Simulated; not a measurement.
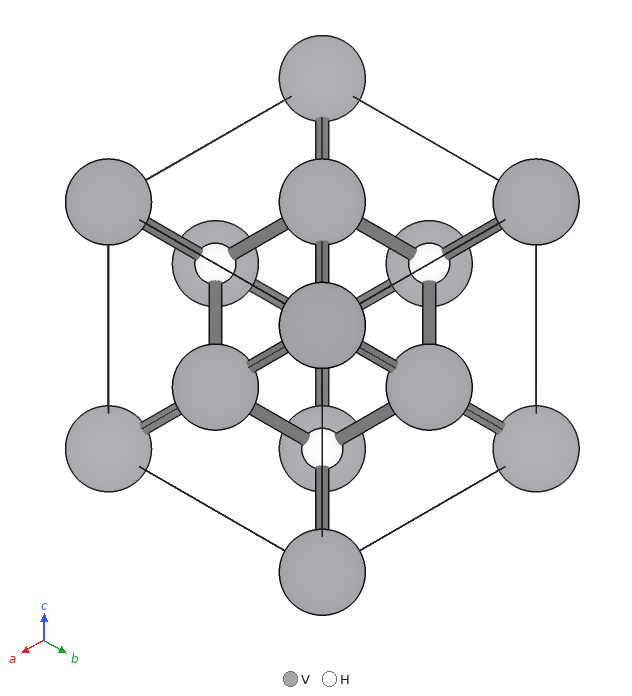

Structure drawing (ball-and-stick), viewed along [111]. The conventional unit cell is drawn as a box.

The cell is given by a = 4.27 Å, b = 4.27 Å, c = 4.27 Å, α = 90.00°, β = 90.00°, γ = 90.00°.

Pairs joined by sticks: H–V up to 2.33 Å (cut-off distances).

The composition is VH2.

> Which Bravais lattice does it have?

Face-centred cubic.

> What is H bonded to?

Four V in a tetrahedral arrangement at about 1.8 Å.

> What kind of network do the bonds form?

The bonds build a three-dimensional framework.

Its origin is a structure as deposited in the Crystallography Open Database. Earlier steps of the study may have refined or changed the cell and positions. It was set up as input for a calculation with the program.

Timing: the run behind this (24 atoms in its input) lasted 73 s of wall time on one thread of Intel Xeon 6975P-C (Granite Rapids). The host was shared with other jobs. The program was a development build.
